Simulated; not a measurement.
# GaN (F-43m): Sb_N, q = 0, part 2 of 2

Aim: the structure, spin and electronic states of Sb_N in GaN (F-43m) with charge 0. The model is a cell of 54 host atoms with 1 N taken out and 1 Sb put in.

Plane-wave PAW DFT, r2SCAN; relaxation and single points of a defect supercell.

So far: Starting point; Relaxation, r2SCAN.

## 3. Levels and charges at this geometry

Level of this step: plane-wave PAW DFT, r2SCAN; single point of a neutral defect supercell on the structure relaxed with r2SCAN; PAW set soft_1.

This run also reports how far each state near the gap is spread.

Input file q0.point/input.yaml:

```yaml
crystal:
  checkpoint: "../q0.relax.run"
  host: checkpoint
basis:
  ecutwfc: 500
  xc_grid: 2
hamiltonian:
  xc: r2scan
  pseudopotentials: { kind: paw, paw: { folder: soft_1 } }
kpoints:
  mp_grid: { grid: [2, 2, 2], shift: [0.5, 0.5, 0.5] }
scf:
  occupations: { method: fixed }
  max_iter: 60
output:
  forces: true
  eigenvalues: true
  charged_corrections:
    epsilon: 6.0
    static_epsilon: 10.56
    defect_position: [0.416667, 0.416667, 0.416667]
  eigenstates: { localisation: true }
  populations: true
  band_densities: [{ bands: [v1, v1] }, { bands: [c1, c1] }]
  write_density: true
  write_potential: true
  volumetric_format: npy
  elf: true
checkpoint:
  read: "../q0.relax.run"
  write: "../q0.point.run"
  compress: false
  write_wavefunctions: false
  write_every: 100000
```

Started as:

```bash
dft run input.yaml --threads 4 --pin off --max-ram 15073MiB --backend cpu --events-out ev --progress --plain --runs-dir out
```

Numbers of over 12 decimals in the logs are rounded to 6 here.

What it wrote:

```text
[...]
crystal.checkpoint: the structure is that of <dir>, a `relax` run, at its step 5: its result, under r2scan at a charge of 0 e; 54 atoms read, 0 with a starting moment; crystal.structure_sha256 for this input is
[...]
Crystal: 54 atoms, lattice volume = 614.353 Å³
Basis set: ecut = 500 eV, 15593 PW (Γ), exchange–correlation on 144×144×144 points (8 copies of the dense FFT grid, shifted against one another)
Bands: 302, of which v1, the nominal top of the filled ones, is band 248 counted from 1 (247 counted from 0)
Symmetry: 1 space group operations
[...]
k-points: 4 of 8 (time reversal used)
[...]
Stability of the state it starts from, as read at its close in the unpolarized treatment: not read negative (Ritz values of 1 − χ₀K, real part plus size of imaginary part, from 1.2 to 1.5, by its mixing steps under no symmetry)
[...]
SCF iter   1: F=—  HF=-118869.119708 eV  |F-HF|=—  |Δ(HF+E_count)|=         —  Δρ=1.22e-6  dr2=1.26e-8  dr2_τ=3.54e-10  ethr=8.04e-12  ⟨swp⟩=3.0  Hψ=2984  notcnv=0
[...]
SCF iter   2: F=-118869.119708 eV  HF=-118869.119708 eV  |F-HF|=4.80e-10  |Δ(HF+E_count)|=   1.19e-9  Δρ=8.20e-7  dr2=5.57e-9  dr2_τ=7.46e-11  ethr=2.54e-12  ⟨swp⟩=6.0  Hψ=6150  notcnv=0
SCF 1 converged in 2 iterations: F = -118869.119708 eV  dr2 = 5.57e-9
[...]
SCF converged after 2 iterations
Free energy (F): -118869.119708 eV
[...]
Internal energy: -118869.119708 eV  (E = F + TS)
E sigma→0 (E₀):  -118869.119708 eV
Fermi energy:    11.038871 eV
[...]
--- Forces (eV/Å), atoms counted from 1 ---
  atom   1  Ga     0.00261679    -0.00309105     0.00770809
  atom   2  N      0.00243722    -0.00226358    -0.00070537
  [... 21 atoms left out ...]
  atom  24  N      0.00091168    -0.00000349    -0.00442749
  [... 2 atoms left out ...]
  atom  27  Ga     0.00547798    -0.00144398     0.01090746
  atom  28  Sb     0.00313962     0.00405238     0.00047509
  atom  29  Ga    -0.00553455    -0.00823040    -0.00122334
  atom  30  N      0.00267094     0.00539826     0.00099363
  [... 2 atoms left out ...]
  atom  33  Ga    -0.00751850     0.00962934    -0.00507576
  atom  34  N      0.00011628    -0.00192417     0.00047677
  [... 5 atoms left out ...]
  atom  40  N      0.00017143     0.00105923    -0.00082328
  [... 4 atoms left out ...]
  atom  45  Ga     0.00178351    -0.00986968    -0.00727379
  atom  46  N     -0.00007976     0.00474179    -0.00050426
  [... 8 atoms left out ...]
  max |Σ_I F_I| component: 5.54e-3 eV/Å
--- Band table (eV) ---
[...]
[... further k-points left out ...]
--- Löwdin populations: 54 sites ---
  site symbol       q [e]
     0     Ga     12.1609
     1      N      5.8075
  [... 21 atoms left out ...]
    23      N      5.8101
  [... 2 atoms left out ...]
    26     Ga     12.4116
    27     Sb     14.8163
    28     Ga     12.4123
    29      N      5.8098
  [... 2 atoms left out ...]
    32     Ga     12.4122
    33      N      5.8097
  [... 5 atoms left out ...]
    39      N      5.8100
  [... 4 atoms left out ...]
    44     Ga     12.4122
    45      N      5.8098
  [... 8 atoms left out ...]
  spilling = 0.001694 (of n_electrons = 496.000000)
--- Band densities, each state counted as filled ---
  window                                       electrons  max residual (eV)  cut levels
  bands: [v1, v1]                               2.000000             2.0e-9           1
  bands: [c1, c1]                               2.000000             1.3e-5           0
```

Elapsed: 65 s, on 4 threads of Arm Neoverse V1, shared host; peak memory 4.4 GiB.

From eigenstates.tsv, first k-point; energies on the run's zero. The participation number counts the atoms that a state is spread over, of 54; bands count from 0.

```csv
spin,band,energy (eV),occupation,participation,largest share on,share
both,242,9.272,2.00,30.8,N54,0.07
both,243,9.654,2.00,28.3,N48,0.06
both,244,9.655,2.00,28.3,N14,0.06
both,245,10.584,2.00,7.7,Sb28,0.29
both,246,11.039,2.00,8.0,Sb28,0.27
both,247,11.039,2.00,8.0,Sb28,0.27
both,248,12.704,0.00,52.1,N2,0.03
both,249,14.063,0.00,36.9,Ga27,0.09
both,250,14.238,0.00,32.7,Ga33,0.09
both,251,14.239,0.00,32.7,Ga29,0.09
both,252,14.495,0.00,44.5,Ga27,0.06
```

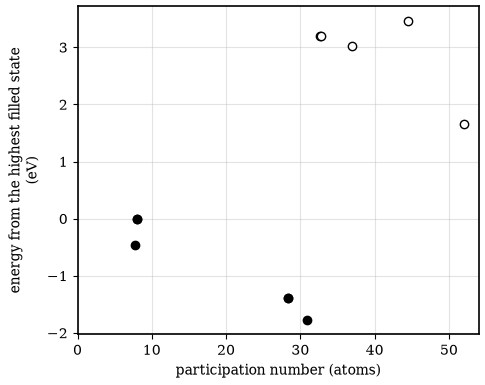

States next to the filling edge at the first k-point: energy against spread. Filled marks are occupied, open marks empty.

Under r2SCAN at the first k-point of a 2×2×2 shifted mesh, the highest filled state is spread over 8 of 54 atoms, and the lowest empty one, 1.66 eV above it, is spread over 52 of 54 atoms.

Löwdin populations of the atoms near the centre, and their excess over far atoms of the same element, which can also hold differences between inequivalent host sites (the log counts sites from 0):

```csv
atom,distance from the centre (Å),electrons,excess
Sb28,0.01,14.816,-
Ga29,2.31,12.412,0.244
Ga45,2.32,12.412,0.244
Ga33,2.32,12.412,0.244
Ga27,2.33,12.412,0.243
N30,3.26,5.810,0.003
N24,3.26,5.810,0.003
N46,3.26,5.810,0.003
```

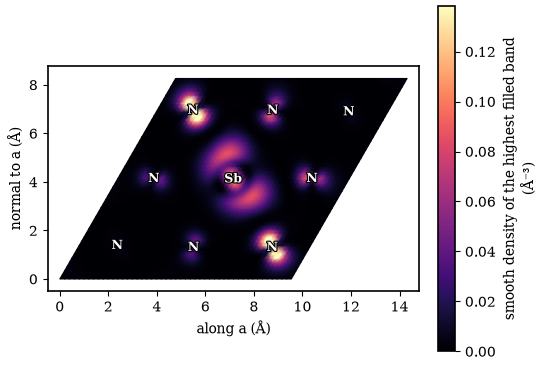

Smooth density of the highest filled band in the ac plane at fractional y = 0.417, through the centre, with atoms of N and Sb within 0.45 Å of it.

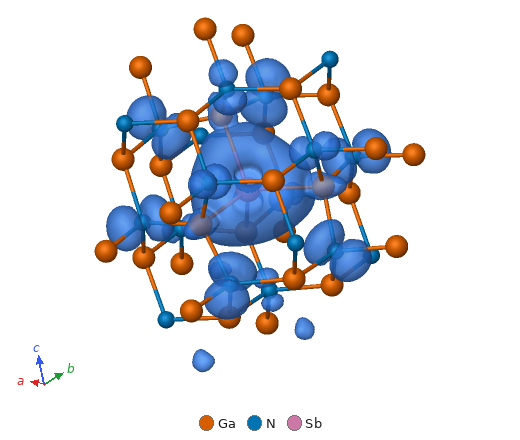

Surface of smooth density of the highest filled band = 0.014 Å⁻³, which holds about 70 % of the integral of its size. Atoms within 5.5 Å of the centre are drawn.

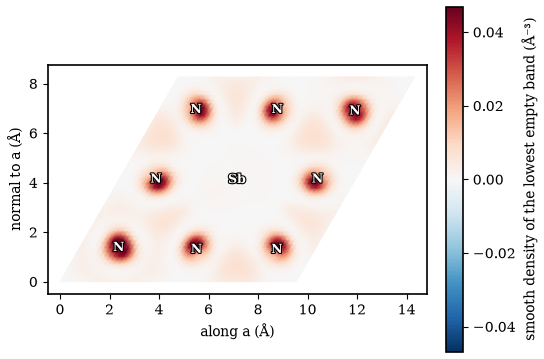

Smooth density of the lowest empty band in the ac plane at fractional y = 0.417, through the centre, with atoms of N and Sb within 0.45 Å of it.

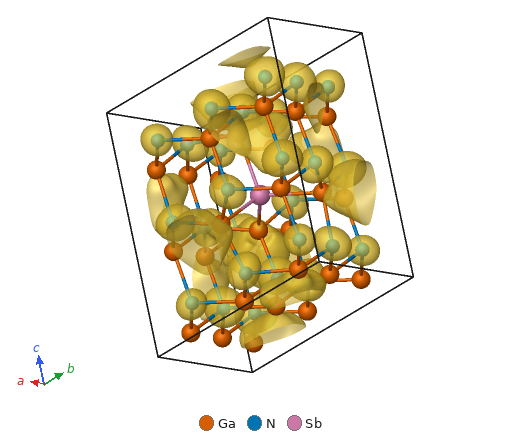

Surfaces of smooth density of the lowest empty band = ±0.0072 Å⁻³, which hold about 50 % of the integral of its size. The two colours are the two signs.

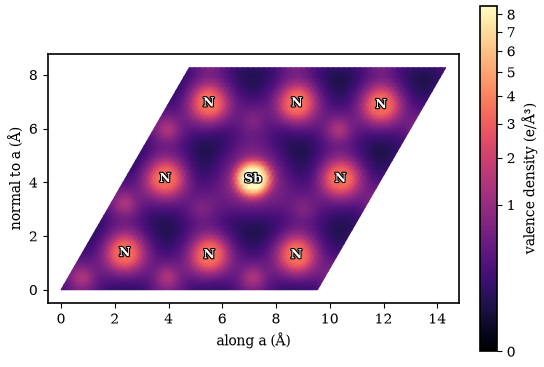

Valence density in the ac plane at fractional y = 0.417, through the centre, with atoms of N and Sb within 0.45 Å of it. It is the smooth field of the valence electrons, not physical close to the nuclei. The colour scale is stretched toward low values.

From the caveats of place-levels on the r2SCAN run of this state at a 2×2×2 shifted mesh, each cut to its opening words:

- charge 0: its alignment with the host at atomic sites is doubtful: the mean over the far sites moves by +0.0942 eV from their farther parts to their nearer, more than [...]

## 4. Results

* charge: 0
* total moment: none, the run has no spin polarisation
* energy gained in the first finished relaxation of this state as set up: 11.42 eV, from the randomly displaced start
* largest displacement from the ideal sites: 0.37 Å
* neighbours of Sb28: Ga 2.32, Ga 2.32, Ga 2.32, Ga 2.32, N 3.26, N 3.26, N 3.26, N 3.26, N 3.26, N 3.26, N 3.26, N 3.26, N 3.26, N 3.26 Å
* move of Sb28 off its site: 0.00 Å
* highest filled state at the first k-point: spread over 8 of 54 atoms
* lowest empty state at the first k-point: 1.66 eV above it, spread over 52 of 54 atoms

In words: At charge 0 the cell relaxes by 11.42 eV from its start (a figure that depends in part on that start) in its first finished relaxation; after the last one (r2SCAN) atoms stand up to 0.37 Å from the ideal sites; at the first k-point the highest filled state is spread over 8 of 54 atoms and the lowest empty one lies 1.66 eV above it. place-levels (r2SCAN) holds charge 0 at 0 μB, and puts (+1/0) at 0.81 eV and (0/−1) at 2.25 eV (with band filling) above the valence top, with a gap of 2.17 eV. The energy fell by 11.424 eV from the randomly displaced start; against the sites as typed, Ga33 ends farthest off, by 0.37 Å, once the mean shift is taken out. Limits: r2SCAN makes the gap too small and tends to spread out bound carriers; spin–orbit coupling, which can matter with heavy atoms, is left out.

[Logs are printed without paths, hosts, clocks, repeated set-up lines and the standing remarks that a program may print on its own settings, such as how far it seeks lower states.]

[Hosts, paths, dates, database ids (printed as entryN), source tags and the programs' standing remarks are cut or masked in the printed files.]

[A defect's name tells the site on which it was built; relaxed atoms can leave that site.]

[For some hosts the program warned that the k-mesh of the response run may be too coarse for force constants and the static dielectric constant; such warnings are not shown here.]
